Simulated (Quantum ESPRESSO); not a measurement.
# Magnetic state of CaSi3Ir from several starts, part 2 of 2

Aim: find out which collinear order of CaSi3Ir costs least.

Quantum ESPRESSO 7.5; LDA; plane waves with GBRV 1.5 LDA potentials, no spin-orbit coupling.

So far: Starting point; Run 1, typed as ferro +.

## 3. Run 2 (antiferro q=(0,1/2,0) +−)

This order needs a doubled cell of 10 atoms. The wavevector q is in fractions of the reciprocal vectors of the crystal's primitive cell, as the cells of these inputs are built from it; moments change sign between cells as cos(2π q·R).

The input, pw.in:

```
&CONTROL
  calculation = 'scf'
  prefix = 'pwscf'
  outdir = './tmp'
  pseudo_dir = './pseudo'
  disk_io = 'nowf'
/
&SYSTEM
  ibrav = 0
  celldm(1) = 8
  nat = 10
  ntyp = 4
  ecutwfc = 40
  ecutrho = 280
  nbnd = 50
  occupations = 'smearing'
  smearing = 'fd'
  degauss = 0.00734986
  nspin = 2
  starting_magnetization(1) = 0
  starting_magnetization(2) = 0
  starting_magnetization(3) = 0.0667
  starting_magnetization(4) = -0.0667
/
&ELECTRONS
  conv_thr = 2d-08
  electron_maxstep = 150
  mixing_beta = 0.3
/
ATOMIC_SPECIES
Ca     40.0780 ca_lda_v1.uspp.F.UPF
Si     28.0850 si_lda_v1.uspp.F.UPF
Ir1   192.2170 ir_lda_v1.2.uspp.F.UPF
Ir2   192.2170 ir_lda_v1.2.uspp.F.UPF
CELL_PARAMETERS alat
  -0.4947547005156    0.4947547005156    1.1676812460340
   0.9895094010312   -0.9895094010312    2.3353624920680
   0.4947547005156    0.4947547005156   -1.1676812460340
ATOMIC_POSITIONS crystal
Ca      0.9999746500    0.4999873250    0.0000000000
Ca      0.9999746500    0.9999873250    0.0000000000
Si      0.4089519400    0.2044759700    0.0000000000
Si      0.4089519400    0.7044759700    0.0000000000
Si      0.2590425900    0.3795212950    0.5000000000
Si      0.2590425900    0.8795212950    0.5000000000
Si      0.7590425900    0.1295212950    0.5000000000
Si      0.7590425900    0.6295212950    0.5000000000
Ir1     0.6471182400    0.3235591200    0.0000000000
Ir2     0.6471182400    0.8235591200    0.0000000000
K_POINTS automatic
8 4 8 0 0 0
```

On the command line:

```
$ OMP_NUM_THREADS=1 mpirun -n 4 pw.x -nk 4 -in pw.in > pw.out
```

The program printed:

```text
[banner, memory and clock lines left out]
Program PWSCF v.7.5 starts

     Message from routine setup:
     using ibrav=0 with symmetry is DISCOURAGED, use correct ibrav instead

     bravais-lattice index     =            0
     lattice parameter (alat)  =       8.0000  a.u.
     unit-cell volume          =    1170.7499 (a.u.)^3
     number of atoms/cell      =           10
     number of atomic types    =            4
     number of electrons       =        74.00
     number of Kohn-Sham states=           50
     kinetic-energy cutoff     =      40.0000  Ry
     charge density cutoff     =     280.0000  Ry
     scf convergence threshold =      2.0E-08
     mixing beta               =       0.3000
     number of iterations used =            8  plain     mixing
     Exchange-correlation= SLA  PZ   NOGX NOGC
                           (   1   1   0   0   0   0   0)

     celldm(1)=   8.000000  celldm(2)=   0.000000  celldm(3)=   0.000000
     celldm(4)=   0.000000  celldm(5)=   0.000000  celldm(6)=   0.000000

     crystal axes: (cart. coord. in units of alat)
               a(1) = (  -0.494755   0.494755   1.167681 )
               a(2) = (   0.989509  -0.989509   2.335362 )
               a(3) = (   0.494755   0.494755  -1.167681 )

     reciprocal axes: (cart. coord. in units 2 pi/alat)
               b(1) = (  0.000000  1.010602  0.428199 )
               b(2) = (  0.505301  0.000000  0.214100 )
               b(3) = (  1.010602  1.010602  0.000000 )

     PseudoPot. # 1 for Ca read from file:
     ca_lda_v1.uspp.F.UPF
     Pseudo is Ultrasoft + core correction, Zval = 10.0

     PseudoPot. # 2 for Si read from file:
     si_lda_v1.uspp.F.UPF
     Pseudo is Ultrasoft + core correction, Zval =  4.0

     PseudoPot. # 3 for Ir read from file:
     ir_lda_v1.2.uspp.F.UPF
     Pseudo is Ultrasoft + core correction, Zval = 15.0

     PseudoPot. # 4 for Ir read from file:
     ir_lda_v1.2.uspp.F.UPF
     Pseudo is Ultrasoft + core correction, Zval = 15.0

     atomic species   valence    mass     pseudopotential
     Ca               10.00    40.07800     Ca( 1.00)
     Si                4.00    28.08500     Si( 1.00)
     Ir1              15.00   192.21700     Ir( 1.00)
     Ir2              15.00   192.21700     Ir( 1.00)

     Starting magnetic structure
     atomic species   magnetization
     Ca              0.000
     Si              0.000
     Ir1             0.067
     Ir2            -0.067

      2 Sym. Ops. (no inversion) found

   Cartesian axes

     site n.     atom                  positions (alat units)
         1        Ca     tau(   1) = (   0.0000000  -0.0000000   2.3353033  )
         2        Ca     tau(   2) = (   0.4947547  -0.4947547   3.5029845  )
         3        Si     tau(   3) = (   0.0000000  -0.0000000   0.9550510  )
         4        Si     tau(   4) = (   0.4947547  -0.4947547   2.1227323  )
         5        Si     tau(   5) = (   0.4947547   0.0000000   0.6049583  )
         6        Si     tau(   6) = (   0.9895094  -0.4947547   1.7726396  )
         7        Si     tau(   7) = (   0.0000000   0.4947547   0.6049583  )
         8        Si     tau(   8) = (   0.4947547   0.0000000   1.7726396  )
         9        Ir1    tau(   9) = (   0.0000000  -0.0000000   1.5112557  )
        10        Ir2    tau(  10) = (   0.4947547  -0.4947547   2.6789369  )

     number of k points=    78  Fermi-Dirac smearing, width (Ry)=  0.0073
                       cart. coord. in units 2pi/alat
        k(    1) = (   0.0000000   0.0000000   0.0000000), wk =   0.0039062
        k(    2) = (   0.1263252   0.1263252   0.0000000), wk =   0.0156250
        k(    3) = (   0.2526505   0.2526505   0.0000000), wk =   0.0156250
        k(    4) = (   0.3789757   0.3789757   0.0000000), wk =   0.0156250
        k(    5) = (  -0.5053009  -0.5053009   0.0000000), wk =   0.0078125
        [... 73 further k-points ...]

     Dense  grid:    92561 G-vectors     FFT dimensions: (  60, 120,  60)

     Smooth grid:    39967 G-vectors     FFT dimensions: (  45,  90,  45)

     Generating pointlists ...
     new r_m :   0.3016 (alat units)  2.4132 (a.u.) for type    1
     new r_m :   0.2294 (alat units)  1.8355 (a.u.) for type    2
     new r_m :   0.2294 (alat units)  1.8355 (a.u.) for type    3
     new r_m :   0.2294 (alat units)  1.8355 (a.u.) for type    4

     Initial potential from superposition of free atoms

     starting charge      72.9869, renormalised to      74.0000

     negative rho (up, down):  3.564E-01 3.564E-01
     Starting wfcs are   68 randomized atomic wfcs

     Self-consistent Calculation

     iteration #  1     ecut=    40.00 Ry     beta= 0.30
     Davidson diagonalization with overlap
     ethr =  1.00E-02,  avg # of iterations =  3.1

     negative rho (up, down):  3.231E-01 3.231E-01

     total energy              =    -570.90383314 Ry
     estimated scf accuracy    <       3.49468833 Ry

     total magnetization       =    -0.00 Bohr mag/cell
     absolute magnetization    =     0.62 Bohr mag/cell

     iteration #  2     ecut=    40.00 Ry     beta= 0.30
     Davidson diagonalization with overlap
     ethr =  4.72E-03,  avg # of iterations =  2.0

     negative rho (up, down):  3.247E-01 3.247E-01

     total energy              =    -571.76814861 Ry
     estimated scf accuracy    <       1.35105747 Ry

     total magnetization       =    -0.00 Bohr mag/cell
     absolute magnetization    =     0.28 Bohr mag/cell

     [... further iterations left out ...]

     iteration # 13     ecut=    40.00 Ry     beta= 0.30
     Davidson diagonalization with overlap
     ethr =  2.15E-09,  avg # of iterations =  2.0

     negative rho (up, down):  3.091E-01 3.091E-01

     total energy              =    -571.88300647 Ry
     estimated scf accuracy    <       0.00000002 Ry

     total magnetization       =     0.00 Bohr mag/cell
     absolute magnetization    =     0.00 Bohr mag/cell

     iteration # 14     ecut=    40.00 Ry     beta= 0.30
     Davidson diagonalization with overlap
     ethr =  2.79E-11,  avg # of iterations =  5.5

     negative rho (up, down):  3.091E-01 3.091E-01

     Magnetic moment per site  (integrated on atomic sphere of radius R)
     atom   1 (R=0.302)  charge=  8.5483  magn=  0.0000
     atom   2 (R=0.302)  charge=  8.5483  magn=  0.0000
     atom   3 (R=0.229)  charge=  1.8238  magn= -0.0000
     atom   4 (R=0.229)  charge=  1.8238  magn=  0.0000
     atom   5 (R=0.229)  charge=  1.8122  magn= -0.0000
     atom   6 (R=0.229)  charge=  1.8122  magn=  0.0000
     atom   7 (R=0.229)  charge=  1.8122  magn=  0.0000
     atom   8 (R=0.229)  charge=  1.8122  magn= -0.0000
     atom   9 (R=0.229)  charge= 11.5921  magn=  0.0001
     atom  10 (R=0.229)  charge= 11.5921  magn= -0.0001

     End of self-consistent calculation

     Number of k-points >= 100: set verbosity='high' to print the bands.

     the Fermi energy is    11.1878 ev

!    total energy              =    -571.88300649 Ry
     estimated scf accuracy    <          7.9E-09 Ry
     smearing contrib. (-TS)   =      -0.00904546 Ry
     internal energy E=F+TS    =    -571.87396104 Ry

     The total energy is F=E-TS. E is the sum of the following terms:
     one-electron contribution =    -165.25508403 Ry
     hartree contribution      =     118.37486193 Ry
     xc contribution           =    -150.46488732 Ry
     ewald contribution        =    -374.52885162 Ry

     total magnetization       =     0.00 Bohr mag/cell
     absolute magnetization    =     0.00 Bohr mag/cell

     convergence has been achieved in  14 iterations
```

It took 17 min on 4 MPI ranks of Arm Neoverse N1, shared host; peak memory 1.5 GiB.

Spin moment in the atom's sphere by atom:

```csv
atom,spin moment in the atom's sphere (μB)
Ca1,0.0000
Ca2,0.0000
Si3,0.0000
Si4,0.0000
Si5,0.0000
Si6,0.0000
Si7,0.0000
Si8,0.0000
Ir9,0.0001
Ir10,-0.0001
```

Numbers from this step:

```yaml
smearing_term_ts: 0.1231 eV
magnetization: 0 μB
absolute_magnetization: 0 μB
final_state: non-magnetic
```

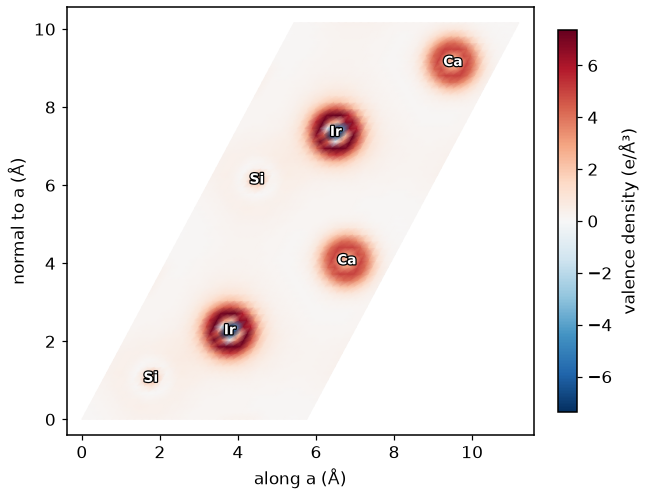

Valence density in the ab plane at fractional z = 0.000, with atoms of Ca and Si and Ir within 0.2 Å of it. It is the smooth field of the valence electrons, not physical close to the nuclei. The map starts off the cell's origin, so that atoms lie inside it.

## 4. Run 3 (antiferro q=(1/2,1/2,1/2) +−)

This order needs a doubled cell of 10 atoms.

The input, pw.in:

```
&CONTROL
  calculation = 'scf'
  prefix = 'pwscf'
  outdir = './tmp'
  pseudo_dir = './pseudo'
  disk_io = 'nowf'
/
&SYSTEM
  ibrav = 0
  celldm(1) = 8
  nat = 10
  ntyp = 4
  ecutwfc = 40
  ecutrho = 280
  nbnd = 50
  occupations = 'smearing'
  smearing = 'fd'
  degauss = 0.00734986
  nspin = 2
  starting_magnetization(1) = 0
  starting_magnetization(2) = 0
  starting_magnetization(3) = 0.0667
  starting_magnetization(4) = -0.0667
/
&ELECTRONS
  conv_thr = 2d-08
  electron_maxstep = 150
  mixing_beta = 0.3
/
ATOMIC_SPECIES
Ca     40.0780 ca_lda_v1.uspp.F.UPF
Si     28.0850 si_lda_v1.uspp.F.UPF
Ir1   192.2170 ir_lda_v1.2.uspp.F.UPF
Ir2   192.2170 ir_lda_v1.2.uspp.F.UPF
CELL_PARAMETERS alat
  -0.9895094010312    0.9895094010312    2.3353624920680
   0.0000000000000    0.0000000000000    2.3353624920680
   0.0000000000000    0.9895094010312    0.0000000000000
ATOMIC_POSITIONS crystal
Ca      0.0000000000    0.9999746500    0.0000000000
Ca      0.5000000000    0.9999746500    0.0000000000
Si      0.0000000000    0.4089519400    0.0000000000
Si      0.5000000000    0.4089519400    0.0000000000
Si      0.5000000000    0.7590425900    0.5000000000
Si      0.0000000000    0.7590425900    0.5000000000
Si      0.0000000000    0.2590425900    0.5000000000
Si      0.5000000000    0.2590425900    0.5000000000
Ir1     0.0000000000    0.6471182400    0.0000000000
Ir2     0.5000000000    0.6471182400    0.0000000000
K_POINTS automatic
4 8 8 0 0 0
```

The program printed:

```text
     [... lines left out ...]
Program PWSCF v.7.5 starts
     [... lines left out ...]
     number of atoms/cell      =           10
     [... lines left out ...]
     number of electrons       =        74.00
     number of Kohn-Sham states=           50
     kinetic-energy cutoff     =      40.0000  Ry
     charge density cutoff     =     280.0000  Ry
     scf convergence threshold =      2.0E-08
     [... lines left out ...]
      8 Sym. Ops. (no inversion) found
     [... lines left out ...]
     number of k points=    39  Fermi-Dirac smearing, width (Ry)=  0.0073
     [... lines left out ...]
     iteration # 14     ecut=    40.00 Ry     beta= 0.30
     [... lines left out ...]
     Magnetic moment per site  (integrated on atomic sphere of radius R)
     atom   1 (R=0.302)  charge=  8.5483  magn=  0.0000
     atom   2 (R=0.302)  charge=  8.5483  magn= -0.0000
     atom   3 (R=0.229)  charge=  1.8239  magn= -0.0000
     atom   4 (R=0.229)  charge=  1.8239  magn=  0.0000
     atom   5 (R=0.229)  charge=  1.8122  magn=  0.0000
     atom   6 (R=0.229)  charge=  1.8122  magn= -0.0000
     atom   7 (R=0.229)  charge=  1.8122  magn=  0.0000
     atom   8 (R=0.229)  charge=  1.8122  magn= -0.0000
     atom   9 (R=0.229)  charge= 11.5920  magn=  0.0001
     atom  10 (R=0.229)  charge= 11.5920  magn= -0.0001
     [... lines left out ...]
     the Fermi energy is    11.1878 ev
!    total energy              =    -571.88300022 Ry
     estimated scf accuracy    <          5.0E-09 Ry
     smearing contrib. (-TS)   =      -0.00904533 Ry
     [... lines left out ...]
     total magnetization       =     0.00 Bohr mag/cell
     absolute magnetization    =     0.00 Bohr mag/cell
     convergence has been achieved in  14 iterations
```

The job ended after 8.4 min (4 MPI ranks; peak memory 1.3 GiB; 34 min of CPU time).

Spin moment in the atom's sphere by atom:

```csv
atom,spin moment in the atom's sphere (μB)
Ca1,0.0000
Ca2,0.0000
Si3,0.0000
Si4,0.0000
Si5,0.0000
Si6,0.0000
Si7,0.0000
Si8,0.0000
Ir9,0.0001
Ir10,-0.0001
```

Numbers from this step:

- smearing term TS: 0.1231 eV
- magnetization: 0 μB
- absolute magnetization: 0 μB
- final state: non-magnetic

## 5. Run 4 (no spin polarisation)

The input, pw.in:

```
&CONTROL
  calculation = 'scf'
  prefix = 'pwscf'
  outdir = './tmp'
  pseudo_dir = './pseudo'
  disk_io = 'nowf'
/
&SYSTEM
  ibrav = 0
  celldm(1) = 8
  nat = 5
  ntyp = 3
  ecutwfc = 40
  ecutrho = 280
  nbnd = 27
  occupations = 'smearing'
  smearing = 'fd'
  degauss = 0.00734986
/
&ELECTRONS
  conv_thr = 1d-08
  electron_maxstep = 150
  mixing_beta = 0.3
/
ATOMIC_SPECIES
Ca     40.0780 ca_lda_v1.uspp.F.UPF
Si     28.0850 si_lda_v1.uspp.F.UPF
Ir    192.2170 ir_lda_v1.2.uspp.F.UPF
CELL_PARAMETERS alat
  -0.4947547005156    0.4947547005156    1.1676812460340
   0.4947547005156   -0.4947547005156    1.1676812460340
   0.4947547005156    0.4947547005156   -1.1676812460340
ATOMIC_POSITIONS crystal
Ca      0.9999746500    0.9999746500    0.0000000000
Si      0.4089519400    0.4089519400    0.0000000000
Si      0.2590425900    0.7590425900    0.5000000000
Si      0.7590425900    0.2590425900    0.5000000000
Ir      0.6471182400    0.6471182400    0.0000000000
K_POINTS automatic
8 8 8 0 0 0
```

The program printed:

```text
     [... lines left out ...]
Program PWSCF v.7.5 starts
     [... lines left out ...]
     number of atoms/cell      =            5
     [... lines left out ...]
     number of electrons       =        37.00
     number of Kohn-Sham states=           27
     kinetic-energy cutoff     =      40.0000  Ry
     charge density cutoff     =     280.0000  Ry
     scf convergence threshold =      1.0E-08
     [... lines left out ...]
      8 Sym. Ops. (no inversion) found
     [... lines left out ...]
     number of k points=    59  Fermi-Dirac smearing, width (Ry)=  0.0073
     [... lines left out ...]
     iteration # 12     ecut=    40.00 Ry     beta= 0.30
     [... lines left out ...]
     the Fermi energy is    11.1878 ev
!    total energy              =    -285.94150324 Ry
     estimated scf accuracy    <          6.8E-09 Ry
     smearing contrib. (-TS)   =      -0.00452279 Ry
     [... lines left out ...]
     convergence has been achieved in  12 iterations
```

Elapsed: 73 s, on 4 MPI ranks; peak memory 0.66 GiB.

Numbers from this step:

```yaml
smearing_term_ts: 0.06154 eV
final_state: non-magnetic (no spin polarisation)
```

## 6. The states side by side

An order is kept where moments of 0.15 μB or more survive with the typed signs; meshes match where a doubled cell samples the same k points as the first cell.

Orders:

```csv
start,final state,typed order kept,energy over the lowest (meV a seeded atom),largest site moment (μB),net moment (μB a cell of the first run),mesh matched,CPU time (s)
ferro +,non-magnetic,no,0,0,0,yes,589.6
"antiferro q=(0,1/2,0) +-",non-magnetic,no,0,0,0,yes,4019
"antiferro q=(1/2,1/2,1/2) +-",non-magnetic,no,0.04264,0,0,yes,2013
no spin polarisation,non-magnetic,-,0,0,0,yes,289.6
```

## 7. Summary of results

| Property | Result |
| --- | --- |
| lowest state found | non-magnetic (from ferro +, antiferro q=(0,1/2,0) +-, antiferro q=(1/2,1/2,1/2) +- and no spin polarisation) |
| largest site moment | 0 μB |

The lowest state carries no moment, and no start kept one. This is the lowest of 4 collinear or spinless starts, no proof of the ground state. Energies are free energies at an electronic temperature of 1160 K, which lowers moments and differences where the moments are itinerant.

[Logs and program files are shortened in this print: banners, set-up blocks, solver, clock and traceback lines can be left out without a mark of their own.]

[Logs are printed without paths, hosts, clocks, repeated set-up lines and the standing remarks that a program may print on its own settings, such as how far it seeks lower states.]

[Hosts, paths, dates, database ids (printed as entryN), source tags and the programs' standing remarks are cut or masked in the printed files.]

[Where a cell is said to come from a database of computed structures, the database is the Materials Project.]
